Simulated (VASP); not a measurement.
# SiSnGe with optB86b-vdW: from relaxation to properties, part 2 of 6

Wanted: the relaxed cell of SiSnGe and its properties. The cell is invented: it takes the structure of a Materials Project entry for SrSiGe (space group 187 there), with some of its atoms replaced by other elements, volume scaled by an estimate. It may not be a known or stable phase.

VASP 6.6.1, plane waves and PAW; the level of theory is named at each step.

Still holding for the runs below: The k-mesh is coarse for a metal.

So far. Step 2 (Rough relaxation of the start cell): It ends with forces that vanish by symmetry and a pressure of 0.09 GPa.

### Step 3. Relaxing cell and atoms (optB86b-vdW)

Level of this step: optB86b-vdW; plane waves and PAW (Sn_d, Ge_d, Si); invented cell (VASP).

Properties are meant for the cell that this level of theory prefers, so cell and atoms are relaxed first (ISIF = 3) until forces and stress are small; EDIFFG sets the threshold.

File INCAR:

```
SYSTEM = SiSnGe
PREC = Accurate
ENCUT = 410
EDIFF = 1E-06
NELM = 100
ISMEAR = 0
SIGMA = 0.05
LREAL = .FALSE.
ALGO = Normal
GGA = MK
AGGAC = 0
LUSE_VDW = .TRUE.
PARAM1 = 0.1234
PARAM2 = 1
LASPH = .TRUE.
NBANDS = 22
LORBIT = 11
LWAVE = .FALSE.
LCHARG = .FALSE.
IBRION = 2
NSW = 60
ISIF = 3
EDIFFG = -0.01
```

File POSCAR:

```
SiSnGe
1.0
    4.1515718391      0.0000000000      0.0000000000
   -2.0757859196      3.5953667058      0.0000000000
    0.0000000000      0.0000000000      4.5450825020
Sn Ge Si
1 1 1
Direct
    0.6666666700      0.3333333300      0.0000000000
    0.0000000000      0.0000000000      0.5000000000
    0.3333333300      0.6666666700      0.5000000000
```

File KPOINTS:

```
Automatic mesh
0
Gamma
6 6 5
0 0 0
```

The projector-augmented-wave data sets are Sn_d, Ge_d and Si (PBE family, release 64).

Command:

```
mpirun -np 1 vasp_std
```

Output:

```text
[banner, memory and clock lines left out]
running    1 mpi-ranks, on    1 nodes
 distrk:  each k-point on    1 cores,    1 groups
 distr:  one band on    1 cores,    1 groups

 POSCAR found type information on POSCAR SnGeSi
 POSCAR found :  3 types and       3 ions
 [... a notice as in an earlier step ...]

 [... a notice as in an earlier step ...]

 LDA part: xc-table for (Slater+PW92), standard interpolation
 POSCAR, INCAR and KPOINTS ok, starting setup
 FFT: planning ... GRIDC
 FFT: planning ... GRID_SOFT
 FFT: planning ... GRID
 WAVECAR not read
 entering main loop
       N       E                     dE             d eps       ncg     rms          rms(c)
DAV:   1     0.232351423938E+03    0.23235E+03   -0.14327E+04  1014   0.253E+03
DAV:   2     0.270620196786E+02   -0.20529E+03   -0.19733E+03   930   0.546E+02
DAV:   3    -0.386046687462E+01   -0.30922E+02   -0.30454E+02  1140   0.151E+02
DAV:   4    -0.508348987725E+01   -0.12230E+01   -0.12224E+01  1020   0.344E+01
DAV:   5    -0.511341205994E+01   -0.29922E-01   -0.29920E-01  1188   0.568E+00    0.347E+00
DAV:   6    -0.491577266751E+01    0.19764E+00   -0.21504E-01  1148   0.386E+00    0.193E+00
DAV:   7    -0.489528302530E+01    0.20490E-01   -0.77919E-02  1164   0.179E+00    0.690E-01
DAV:   8    -0.489330564356E+01    0.19774E-02   -0.13178E-02  1116   0.112E+00    0.125E-01
DAV:   9    -0.489320785047E+01    0.97793E-04   -0.14283E-03  1076   0.444E-01    0.642E-02
DAV:  10    -0.489320757113E+01    0.27934E-06   -0.23203E-04  1032   0.122E-01    0.222E-02
DAV:  11    -0.489320997113E+01   -0.24000E-05   -0.33542E-05  1228   0.505E-02    0.112E-02
DAV:  12    -0.489320962429E+01    0.34685E-06   -0.20852E-06   840   0.157E-02
   1 F= -.48932096E+01 E0= -.48903838E+01  d E =-.489321E+01
 curvature:   0.00 expect dE= 0.000E+00 dE for cont linesearch  0.000E+00
 trial: gam= 0.00000 g(F)=  0.343E-43 g(S)=  0.102E-01 ort = 0.000E+00 (trialstep = 0.100E+01)
 search vector abs. value=  0.102E-01
 bond charge predicted
       N       E                     dE             d eps       ncg     rms          rms(c)
DAV:   1    -0.498091056843E+01   -0.87701E-01   -0.16419E+00  1128   0.190E+01    0.163E+00
DAV:   2    -0.492200011500E+01    0.58910E-01   -0.12422E-01  1088   0.546E+00    0.859E-01
DAV:   3    -0.490204285199E+01    0.19957E-01   -0.44821E-02  1254   0.298E+00    0.171E-01
DAV:   4    -0.490094411114E+01    0.10987E-02   -0.37845E-03  1206   0.856E-01    0.691E-02
DAV:   5    -0.490085976772E+01    0.84343E-04   -0.20921E-04  1290   0.162E-01    0.296E-02
DAV:   6    -0.490085280918E+01    0.69585E-05   -0.36368E-05  1086   0.828E-02    0.118E-02
DAV:   7    -0.490085180293E+01    0.10062E-05   -0.28122E-06   844   0.250E-02    0.373E-03
DAV:   8    -0.490085185688E+01   -0.53952E-07   -0.55487E-07   600   0.672E-03
   2 F= -.49008519E+01 E0= -.48984557E+01  d E =-.764223E-02
[... from here on, the cycles between the ionic steps are left out ...]
   3 F= -.49020039E+01 E0= -.48993900E+01  d E =-.879428E-02
   4 F= -.49090478E+01 E0= -.49048539E+01  d E =-.704392E-02
   5 F= -.49631049E+01 E0= -.49611006E+01  d E =-.611010E-01
   6 F= -.50124468E+01 E0= -.50107964E+01  d E =-.110443E+00
   7 F= -.50243666E+01 E0= -.50223092E+01  d E =-.122363E+00
   8 F= 0.59209481E+01 E0= 0.59219062E+01  d E =0.108230E+02
   9 F= -.50288837E+01 E0= -.50268265E+01  d E =-.126880E+00
  10 F= -.50296996E+01 E0= -.50278506E+01  d E =-.127696E+00
  11 F= -.50253964E+01 E0= -.50233543E+01  d E =0.430318E-02
 trial-energy change:    0.004303  1 .order    0.001079   -0.062177    0.064335
 step:   0.8147(harm=  0.8828)  dis= 0.00000  next Energy=    -5.043500 (dE=-0.138E-01)
 bond charge predicted
       N       E                     dE             d eps       ncg     rms          rms(c)
DAV:   1    -0.551670386310E+01   -0.49131E+00   -0.83481E+00  1140   0.436E+01    0.387E+00
DAV:   2    -0.514667640885E+01    0.37003E+00   -0.64726E-01  1082   0.132E+01    0.187E+00
DAV:   3    -0.504971875885E+01    0.96958E-01   -0.21911E-01  1202   0.685E+00    0.401E-01
DAV:   4    -0.504437371550E+01    0.53450E-02   -0.76290E-03  1100   0.106E+00    0.201E-01
DAV:   5    -0.504326306335E+01    0.11107E-02   -0.11929E-03  1030   0.420E-01    0.525E-02
DAV:   6    -0.504326688558E+01   -0.38222E-05   -0.70737E-05  1166   0.977E-02    0.298E-02
DAV:   7    -0.504326362653E+01    0.32591E-05   -0.76289E-06   964   0.230E-02    0.731E-03
DAV:   8    -0.504326364033E+01   -0.13793E-07   -0.11534E-06   590   0.945E-03
  12 F= -.50432636E+01 E0= -.50416882E+01  d E =-.135640E-01
 curvature:  -0.44 expect dE=-0.840E-05 dE for cont linesearch -0.840E-05
 trial: gam=-0.02296 g(F)=  0.336E-43 g(S)=  0.191E-04 ort = 0.814E-03 (trialstep = 0.160E+01)
 search vector abs. value=  0.115E-07
 reached required accuracy - stopping structural energy minimisation
```

Elapsed: 11 min, on 1 MPI rank of AMD EPYC 7R43, shared host; peak memory 0.34 GiB.

Parts of OUTCAR (step 3):

```text
  LATTYP: Found a hexagonal cell.
 ALAT       =     4.1515718391
 C/A-ratio  =     1.0947859457

The static configuration has the point symmetry D_3h.

 Found     21 irreducible k-points:

   k-points           NKPTS =     21   k-points in BZ     NKDIM =     21   number of bands    NBANDS=     22

   dimension x,y,z NGX =    28 NGY =   28 NGZ =   30
   dimension x,y,z NGXF=    56 NGYF=   56 NGZF=   60

   ENCUT  =  410.0 eV  30.13 Ry    5.49 a.u.   6.85  6.85  7.50*2*pi/ulx,y,z

   NELECT =      32.0000    total number of electrons

 E-fermi :   7.7440

 k-point     1 :       0.0000    0.0000    0.0000
  band No.  band energies     occupation
    ...
     13       3.6631      2.00000
     14       5.0141      2.00000
     15       5.0141      2.00000
     16       5.4354      2.00000
     17       5.4354      2.00000
     18       8.6790      0.00000
     19      12.4875      0.00000
     20      14.2188      0.00000
     21      16.2751      0.00000
     22      17.1872      0.00000

 k-point     2 :       0.1667    0.0000    0.0000
  band No.  band energies     occupation
    ...
     12       1.5286      2.00000
     13       2.6433      2.00000
     14       3.9187      2.00000
     15       5.7913      2.00000
     16       6.9999      2.00000
     17       7.9104      0.00000
     18       8.9367      0.00000
     19      12.7601      0.00000
     20      13.6558      0.00000
     21      15.5137      0.00000
    ...

Total vdW correction in eV:      5.2303173

  Total        0.0213258      0.0213258      0.0167428     -0.0000000      0.0000000     -0.0000000
  in kB        0.5511822      0.5511822      0.4327299     -0.0000000      0.0000000     -0.0000000
  external PRESSURE =       0.5116981 kB  Pullay stress =       0.0000000 kB

  energy-cutoff  :      410.00
  volume of cell :       61.99
      direct lattice vectors                 reciprocal lattice vectors
     4.682823004 -0.000000000  0.000000000     0.213546401  0.123291071 -0.000000000
    -2.341411502  4.055443721 -0.000000000     0.000000000  0.246582142 -0.000000000
     0.000000000  0.000000000  3.264183822    -0.000000000  0.000000000  0.306355296

 POSITION                                       TOTAL-FORCE (eV/Angst)
 -----------------------------------------------------------------------------------
      2.34141      1.35181      0.00000         0.000000     -0.000000     -0.000000
     -2.34141      4.05544      1.63209        -0.000000      0.000000      0.000000
     -0.00000      2.70363      1.63209        -0.000000      0.000000     -0.000000
 -----------------------------------------------------------------------------------
    total drift:                               -0.000010      0.000006     -0.000000

  FREE ENERGIE OF THE ION-ELECTRON SYSTEM (eV)
  ---------------------------------------------------
  free  energy   TOTEN  =        -5.0432636403 eV

  energy  without entropy=       -5.0401128508  energy(sigma->0) =       -5.04168825

Total vdW correction in eV:      5.2303177

 total charge
# of ion       s       p       d       tot
------------------------------------------
    1        1.291   0.881  10.003  12.175
    2        1.256   0.958  10.024  12.238
    3        0.876   0.666   0.000   1.542
--------------------------------------------------
tot          3.424   2.505  20.027  25.956

[... 2 parts as in an earlier step ...]

[... 7 further parts left out ...]
```

CONTCAR:

```
SiSnGe
   1.00000000000000
     4.6828230042895171   -0.0000000000076181    0.0000000000000001
    -2.3414115022077540    4.0554437214253056   -0.0000000000000001
     0.0000000000000001    0.0000000000000000    3.2641838223626145
  Sn              Ge              Si
     1     1     1
Direct
     0.6666666699999979    0.3333333300000021    0.0000000000000000
     0.0000000000000000    1.0000000000000000    0.5000000000000000
     0.3333333300000021    0.6666666699999979    0.5000000000000000
```

After so large a change of volume the plane waves of the start cell no longer fit, so the final stress carries a basis-set error.

The steps of the relaxation:

| step | energy less that of the first step (eV) | largest force (eV/Å) | pressure (GPa) | volume (Å³) |
| --- | --- | --- | --- | --- |
| 1 | 0.0000 | 0.0000 | 0.72 | 67.84 |
| 2 | -0.0076 | 0.0000 | -0.14 | 68.84 |
| 3 | -0.0088 | 0.0000 | -0.69 | 69.44 |
| 4 | -0.0158 | 0.0000 | -0.56 | 69.18 |
| 5 | -0.0699 | 0.0000 | -0.51 | 68.31 |
| 6 | -0.1192 | 0.0000 | -0.44 | 66.24 |
| 7 | -0.1312 | 0.0000 | 1.59 | 60.68 |
| 8 | 10.8142 | 0.0000 | 117.60 | 43.32 |
| 9 | -0.1357 | 0.0000 | 1.82 | 60.44 |
| 10 | -0.1365 | 0.0000 | 2.25 | 59.98 |
| 11 | -0.1322 | 0.0000 | -2.18 | 64.47 |
| 12 | -0.1501 | 0.0000 | 0.05 | 61.99 |

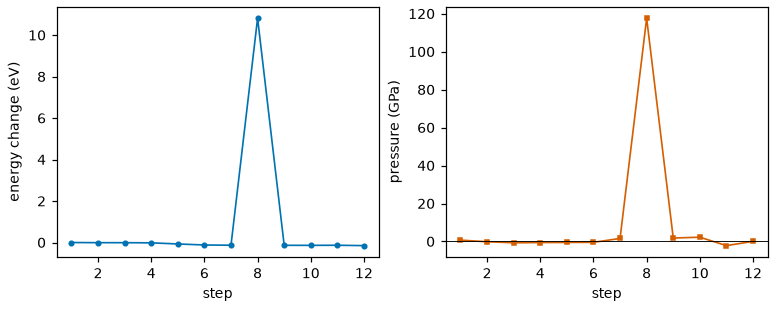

Energy and pressure along the relaxation.

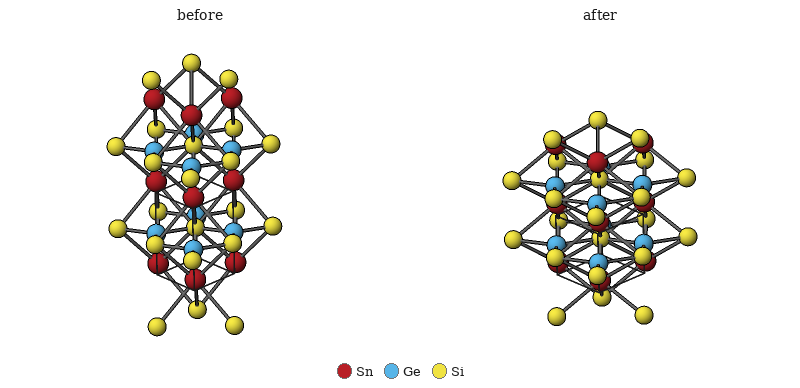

The structure before and after the relaxation, drawn at the same scale.

| cell as run | before | after | change |
| --- | --- | --- | --- |
| a (Å) | 4.152 | 4.683 | +12.8 % |
| b (Å) | 4.152 | 4.683 | +12.8 % |
| c (Å) | 4.545 | 3.264 | -28.2 % |
| volume (Å³/atom) | 22.61 | 20.66 | -8.6 % |

The relaxed structure:

```
Sn Ge Si
1.0
     4.68282    0.00000    0.00000
    -2.34141    4.05544    0.00000
     0.00000    0.00000    3.26418
Sn Ge Si
1 1 1
Cartesian
  2.3414 1.3518 0.0000
  0.0000 0.0000 1.6321
  0.0000 2.7036 1.6321
```

This step gave:

```yaml
irreducible_k_points: 21
free_energy_toten: -5.043 eV
energy_at_zero_smearing: -5.042 eV
fermi_energy: 7.744 eV
pressure: 0.05117 GPa
scf_cycles_over_all_ionic_steps: 104
```

It ends with forces that vanish by symmetry and a pressure of 0.05 GPa.

(Continued in part 3 of 6.)

[Lines on the potential files, build, host, timing and source positions are cut from VASP's logs without a mark.]

[Logs are printed without paths, hosts, clocks, repeated set-up lines and the standing remarks that a program may print on its own settings, such as how far it seeks lower states.]

[Hosts, paths, dates, database ids (printed as entryN), source tags and the programs' standing remarks are cut or masked in the printed files.]

[A measured line is paired with the nearest computed mode of its activity, which favours agreement.]

[In band tables of VASP the shares of atoms and orbitals are scaled to a sum of 1 inside the atoms' spheres.]
